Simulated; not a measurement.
# Run report: MoTe$_{2}$, field-gradient calculation (part 1 of 2)

System: MoTe$_{2}$ (6 atoms in the cell).
Method: DFT, PBE, dispersion d4, plane waves, PAW, no spin polarisation.

The structure derives from an entry of the Crystallography Open Database. Figures and captions count atoms from 1; the log counts them from 0 in places.

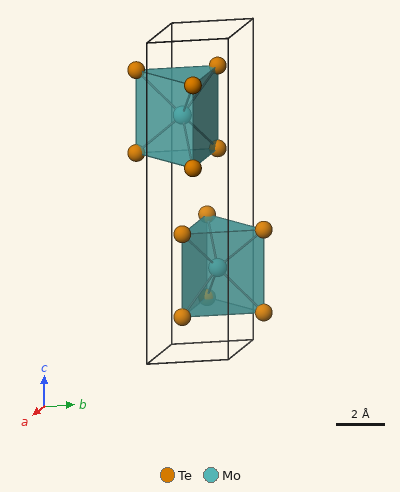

Figure 1. The structure as given in the input (polyhedral view of the cell of the calculation, seen slightly off an axis; polyhedra are completed across the faces of the cell).

Input
```yaml
crystal:
  lattice:
    - [3.5182, 0.0, 0.0]
    - [-1.7591, 3.0468505756, 0.0]
    - [0.0, 0.0, 13.9736]
  atoms:
    - { symbol: Te, position: [0.3333333333, 0.6666666667, 0.621] }
    - { symbol: Te, position: [0.6666666667, 0.3333333333, 0.121] }
    - { symbol: Te, position: [0.3333333333, 0.6666666667, 0.879] }
    - { symbol: Te, position: [0.6666666667, 0.3333333333, 0.379] }
    - { symbol: Mo, position: [0.3333333333, 0.6666666667, 0.25] }
    - { symbol: Mo, position: [0.6666666667, 0.3333333333, 0.75] }
kpoints:
  mp_grid: { grid: [14, 14, 3] }
scf:
  occupations: { method: methfessel_paxton, width: 0.005 }
hamiltonian:
  xc: pbe
  pseudopotentials: { kind: paw, frozen_core: stored }
  dispersion: d4
output:
  forces: true
  stress: true
  populations: true
  efg: { quadrupole_moments_barn: { Mo: -0.022 } }
  write_density: true
  write_potential: true
  elf: true
  volumetric_format: npy
```

Hardware: 1 thread of Intel Xeon @ 2.50GHz (Skylake/Cascade Lake), 189 GiB of memory available, shared host.

Launch command:
```bash
dft run input.yaml --threads 1 --pin off --max-ram 3072MiB --backend cpu --events-out ev --progress --plain --runs-dir out
```

Log
```
Mo, Te: output.efg is read without spin–orbit coupling, which moves field gradients at and beside such atoms by some per cent and up to a factor of two; PAW files take it under magnetization.noncollinear and magnetization.spin_orbit
Engine: dft, x86_64-unknown-linux-gnu
Pseudopotentials: kind: paw
Pseudopotential: Te, paw, valence charge 16, recommended cutoff 420 eV (normal), Te.paw
Pseudopotential: Mo, paw, valence charge 14, recommended cutoff 420 eV (normal), Mo.paw
Functional definition: PBE
  parameter kappa = 0.804
  parameter beta = 0.06672455060314922
  exchange = pbe_x(kappa = kappa, mu = beta*pi^2/3)
  correlation = pbe_c(beta = beta)
Crystal: 6 atoms, lattice volume = 149.789 Å³
Basis set: ecut = 420 eV, 2909 PW (Γ), exchange–correlation on 48×48×192 points (8 copies of the dense FFT grid, shifted against one another)
Bands: 56, of which v1, the nominal top of the filled ones, is band 46 counted from 1 (45 counted from 0)
Symmetry: 24 space group operations
Space group: P63/mmc (ITA 194), of the structure as read, at distance tolerance 5.3e-5 Å
k-points: 48 of 588
Non-local potential: Te, projectors of the file, l = 0: 2, l = 1: 2, l = 2: 2, l = 3: 2
Non-local potential: Mo, projectors of the file, l = 0: 3, l = 1: 2, l = 2: 2, l = 3: 1
PAW form: soft (Blöchl's): semilocal exchange-correlation on the pseudo side does not see the compensation charge
PAW one-centre angular grid: Te, 590 points (default); XC on 64 Gauss nodes
PAW one-centre angular grid: Mo, 590 points (default); XC on 64 Gauss nodes
Initial density: superposition of atomic densities (neutral atoms: chi_scale 0, normalization atom), corrected by the library's trained network
Initial wavefunctions: pseudopotential atomic-orbital guess
Functional: x = pbe(κ = 0.804, μ = 0.2195149727645171), c = pbe(β = 0.06672455060314922)
SCF iter   1: F=—  HF=-37836.743680 eV  |F-HF|=—  |Δ(HF+E_count)|=         —  Δρ=4.19e-3  dr2=8.77e-3  ethr=1.77e-3  ⟨swp⟩=7.1  Hψ=10253  notcnv=0  defer=2
preconditioner: auto → Resta (q_TF=auto, 2.515 Å⁻¹)  ε∞=6.9  [insulator: Δε(μ)=0.752 eV  Ē_g=7.481 eV  σ=0.005 eV  W_gap=1.00  n_scr=52 (ndim 8)  ℏωp=18.2 eV  f_vac=0.021  D(μ)=0.00/eV (n_scr^D=0)  ε∞_Penn≈6.9]
SCF iter   2: F=—  HF=-37836.751876 eV  |F-HF|=—  |Δ(HF+E_count)|=   8.20e-3  S|Δr|=    0.00e0  Δρ=2.47e-3  dr2=3.05e-3  ethr=9.54e-6  ⟨swp⟩=2.7  Hψ=4489  notcnv=0  defer=142
SCF iter   3: F=—  HF=-37836.755987 eV  |F-HF|=—  |Δ(HF+E_count)|=   4.11e-3  S|Δr|=    0.00e0  Δρ=1.02e-3  dr2=2.81e-3  ethr=3.32e-6  ⟨swp⟩=2.9  Hψ=3880  notcnv=0  defer=142
SCF iter   4: F=—  HF=-37836.756146 eV  |F-HF|=—  |Δ(HF+E_count)|=   1.59e-4  S|Δr|=    0.00e0  Δρ=1.25e-4  dr2=1.97e-5  ethr=3.05e-6  ⟨swp⟩=2.1  Hψ=3396  notcnv=0  defer=142
SCF iter   5: F=—  HF=-37836.756228 eV  |F-HF|=—  |Δ(HF+E_count)|=   8.21e-5  S|Δr|=    0.00e0  Δρ=5.15e-5  dr2=4.44e-6  ethr=2.14e-8  ⟨swp⟩=2.3  Hψ=3920  notcnv=0  defer=142
SCF iter   6: F=—  HF=-37836.756238 eV  |F-HF|=—  |Δ(HF+E_count)|=   9.67e-6  S|Δr|=    0.00e0  Δρ=1.31e-5  dr2=3.25e-7  ethr=4.83e-9  ⟨swp⟩=2.0  Hψ=3403  notcnv=0  defer=142
SCF iter   7: F=-37836.756238 eV  HF=-37836.756238 eV  |F-HF|=1.68e-8  |Δ(HF+E_count)|=   3.65e-7  S|Δr|=    0.00e0  Δρ=4.19e-6  dr2=3.39e-8  ethr=1.09e-10  ⟨swp⟩=15.2  Hψ=18577  notcnv=0
SCF 1 converged in 7 iterations: F = -37836.756238 eV  dr2 = 3.39e-8
  greatest PAW one-centre occupation: 0.998 electrons in one spin orbital (limit 2), on the Mo atom at site 5 (counted from 0), in its partial waves of l = 0
SCF converged after 7 iterations
Stability not checked: this state was not tested for a lower state beside it, because cold or Methfessel-Paxton smearing, or corrected tetrahedra, fill the levels in a way that the test cannot read (fill_not_monotonic; see scf.lower_state_search)
Free energy (F): -37836.756238 eV
Harris-Foulkes:  -37836.756238 eV  (|F-HF|=1.68e-8)
Internal energy: -37836.756238 eV  (E = F + TS)
E sigma→0 (E₀):  -37836.756238 eV
Fermi energy:    12.850571 eV
Step filling:    the computed levels leave a gap of 0.7454 eV = 149.1 smearing widths at the electron count; against every level under it full and every level over it empty, smearing changes F+E_penalty+E_count by +0.00e0 meV and its σ→0 estimate by +0.00e0 meV
--- Per-component energies (eV) ---
  E_band       = -1144.069985
  E_kinetic    = 1609.776683
  E_local      = -7394.311390  (includes V_loc(G=0)·N_el)
  E_nonlocal   = -952.599376
  E_hartree    = 4140.453872
  E_xc         = -866.128585
  E_vxc        = -877.431540  (∫ρ·V_xc dr)
  E_paw        = -25053.964021  (= ΣΔE_a)
  E_vpaw       = -1810.417072  (= ΣTr[D̂ρ^β])
  E_aug_tail   = -0.000600  (compensation charges beyond the density's cutoff)
  E_ewald      = -9316.621616
  E_disp       = -3.361204  (pairwise vdW)
  E_smearing   = -0.000000  (= −TS)
  E_closure    = -0.000000  (closes the sum)
  Σ components = -37836.756238   (vs F -37836.756238, Δ=0.00e0)
--- Forces (eV/Å), atoms counted from 1 ---
  atom   1  Te     0.00000000     0.00000000    -0.15723950
  atom   2  Te    -0.00000000    -0.00000000    -0.15723950
  atom   3  Te     0.00000000     0.00000000     0.15723950
  atom   4  Te    -0.00000000    -0.00000000     0.15723950
  atom   5  Mo    -0.00000000     0.00000000     0.00000000
  atom   6  Mo    -0.00000000    -0.00000000     0.00000000
  max |Σ_I F_I| component: 1.45e-17 eV/Å
--- Stress (GPa, compression-positive) ---
       -0.557244       0.000000       0.000000
        0.000000      -0.557244       0.000000
        0.000000       0.000000       0.020348
  P = ⅓ Tr σ = -0.3647 GPa (-3.647 kbar)
--- PAW observables at the nuclei: V_zz in 10²¹ V/m², potentials from the cell's mean, atoms counted from 1 ---
  atom   1  Te V_zz =   -17.535402   η = 0.0000   by run symmetry: allowed
            electrostatic potential = -8651.840307 V   contact ρ = none
  atom   2  Te V_zz =   -17.535402   η = 0.0000   by run symmetry: allowed
            electrostatic potential = -8651.840307 V   contact ρ = none
  atom   3  Te V_zz =   -17.535402   η = 0.0000   by run symmetry: allowed
            electrostatic potential = -8651.840307 V   contact ρ = none
  atom   4  Te V_zz =   -17.535402   η = 0.0000   by run symmetry: allowed
            electrostatic potential = -8651.840307 V   contact ρ = none
  atom   5  Mo V_zz =    -6.952440   η = 0.0000   by run symmetry: allowed   C_q = +3.6984 MHz
            electrostatic potential = -6354.272453 V   contact ρ = none
  atom   6  Mo V_zz =    -6.952440   η = 0.0000   by run symmetry: allowed   C_q = +3.6984 MHz
            electrostatic potential = -6354.272453 V   contact ρ = none
--- Band table (eV; the first three rows and the last of 48) ---
  k-point 0: bands = ["-48.3362", "-48.3362", "-24.2336", "-24.2336", "-24.2333", "-24.2333", "-24.2220", "-24.2220", "-24.2218", "-24.2218", "-24.1682", "-24.1682", "-24.1666", "-24.1666", "-24.1573", "-24.1573", "-24.1559", "-24.1559", "-24.1469", "-24.1454", "-24.1378", "-24.1364", "-22.5000", "-22.5000", "-22.3527", "-22.3527", "-22.3527", "-22.3527", "-0.5627", "-0.2393", "0.2913", "0.7976", "6.5872", "7.8886", "9.3690", "10.6479", "10.6479", "10.6635", "10.6635", "11.4269", "11.4283", "11.4283", "11.4637", "11.4637", "12.1534", "12.4779", "15.3792", "15.3792", "15.5120", "15.5120", "15.6034", "15.6034", "15.8585", "15.8585", "18.1888", "18.6615"]
  k-point 1: bands = ["-48.3362", "-48.3362", "-24.2335", "-24.2335", "-24.2333", "-24.2333", "-24.2220", "-24.2220", "-24.2219", "-24.2219", "-24.1678", "-24.1678", "-24.1671", "-24.1671", "-24.1569", "-24.1569", "-24.1562", "-24.1562", "-24.1466", "-24.1458", "-24.1374", "-24.1367", "-22.5000", "-22.5000", "-22.3527", "-22.3527", "-22.3527", "-22.3527", "-0.5058", "-0.3563", "0.4516", "0.6924", "6.8203", "7.4143", "9.9713", "10.6517", "10.6517", "10.6595", "10.6595", "10.9054", "11.4372", "11.4372", "11.4549", "11.4549", "12.3187", "12.4446", "15.3954", "15.3954", "15.4480", "15.4480", "15.6976", "15.6976", "15.8113", "15.8113", "18.3824", "18.6017"]
  k-point 2: bands = ["-48.3357", "-48.3357", "-24.2331", "-24.2327", "-24.2324", "-24.2321", "-24.2229", "-24.2226", "-24.2210", "-24.2208", "-24.1686", "-24.1684", "-24.1670", "-24.1670", "-24.1588", "-24.1575", "-24.1574", "-24.1560", "-24.1463", "-24.1450", "-24.1372", "-24.1358", "-22.4965", "-22.4965", "-22.3597", "-22.3597", "-22.3540", "-22.3540", "-0.4903", "-0.1679", "0.3450", "0.8445", "6.6679", "7.9653", "9.3314", "10.4835", "10.5064", "10.7049", "10.7254", "11.1391", "11.3285", "11.3695", "11.4478", "11.4492", "12.3169", "12.4052", "15.0938", "15.2159", "15.2675", "15.4134", "15.4166", "15.4269", "15.6002", "15.7165", "18.5457", "18.9924"]
  k-point 47: bands = ["-48.3259", "-48.3259", "-24.2381", "-24.2381", "-24.2161", "-24.2158", "-24.2103", "-24.2102", "-24.2092", "-24.2091", "-24.1870", "-24.1861", "-24.1753", "-24.1752", "-24.1628", "-24.1626", "-24.1626", "-24.1617", "-24.1389", "-24.1389", "-24.1245", "-24.1244", "-22.4700", "-22.4700", "-22.4225", "-22.4225", "-22.4219", "-22.4219", "1.9203", "1.9417", "2.1345", "2.1567", "7.6355", "7.6408", "7.7289", "7.7840", "8.5803", "8.6530", "8.9124", "8.9619", "9.6611", "9.6772", "10.5098", "10.5815", "12.1817", "12.2968", "13.4881", "13.5081", "13.9099", "14.3816", "14.7479", "14.8031", "16.0555", "16.2496", "17.1614", "17.7176"]
--- Löwdin populations: 6 sites ---
  site symbol       q [e]
     0     Te     15.8708
     1     Te     15.8708
     2     Te     15.8708
     3     Te     15.8708
     4     Mo     14.0620
     5     Mo     14.0620
  spilling = 0.004271 (of n_electrons = 92.000000)
```

File populations.tsv
```
# site	symbol	l	j	q
# orbitals = lowdin
# n_electrons = 92.000000
# spilling = 0.004271
0	Te	0_5S	-	1.805593
0	Te	1_5P	-	4.067448
0	Te	2_4D	-	9.997730
1	Te	0_5S	-	1.805593
1	Te	1_5P	-	4.067448
1	Te	2_4D	-	9.997730
2	Te	0_5S	-	1.805593
2	Te	1_5P	-	4.067448
2	Te	2_4D	-	9.997730
3	Te	0_5S	-	1.805593
3	Te	1_5P	-	4.067448
3	Te	2_4D	-	9.997730
4	Mo	0_4S	-	1.973887
4	Mo	0_5S	-	0.555690
4	Mo	1_4P	-	5.995099
4	Mo	2_4D	-	5.537321
5	Mo	0_4S	-	1.973887
5	Mo	0_5S	-	0.555690
5	Mo	1_4P	-	5.995099
5	Mo	2_4D	-	5.537321
```

File rho_z.tsv
```
# z_ang	rho[e/angstrom^3]
# format = dft-planar-average/11
# lattice	3.518200000	0.000000000	0.000000000
# lattice	-1.759100000	3.046850576	0.000000000
# lattice	0.000000000	0.000000000	13.973600000
# sites	6
# site	52	0.000000000	2.031233717	8.677605600
# site	52	1.759100000	1.015616859	1.690805600
# site	52	0.000000000	2.031233717	12.282794400
# site	52	1.759100000	1.015616859	5.295994400
# site	42	0.000000000	2.031233717	3.493400000
# site	42	1.759100000	1.015616859	10.480200000
0.000000	5.335728e-2
0.145558	5.732920e-2
0.291117	6.943724e-2
0.436675	9.097411e-2
0.582233	1.233303e-1
0.727792	1.681594e-1
0.873350	2.285881e-1
1.018908	3.343136e-1
1.164467	5.338688e-1
1.310025	8.291577e-1
1.455583	1.145557e0
1.601142	1.367055e0
1.746700	1.402108e0
1.892258	1.238936e0
2.037817	9.535994e-1
2.183375	6.648706e-1
2.328933	4.671134e-1
2.474492	3.829370e-1
2.620050	3.799735e-1
2.765608	4.428185e-1
2.911167	5.767710e-1
3.056725	7.565960e-1
3.202283	9.264353e-1
3.347842	1.037219e0
3.493400	1.073812e0
3.638958	1.037219e0
3.784517	9.264353e-1
3.930075	7.565960e-1
4.075633	5.767710e-1
4.221192	4.428185e-1
4.366750	3.799735e-1
4.512308	3.829370e-1
4.657867	4.671134e-1
4.803425	6.648706e-1
4.948983	9.535994e-1
5.094542	1.238936e0
5.240100	1.402108e0
5.385658	1.367055e0
5.531217	1.145557e0
5.676775	8.291577e-1
5.822333	5.338688e-1
5.967892	3.343136e-1
6.113450	2.285881e-1
6.259008	1.681594e-1
6.404567	1.233303e-1
6.550125	9.097411e-2
6.695683	6.943724e-2
6.841242	5.732920e-2
```

Timing: the run behind this (6 atoms in its input) took 55 s on one thread of Intel Xeon at 2.5 GHz (Skylake/Cascade Lake). The machine was shared, and the program was a development build.
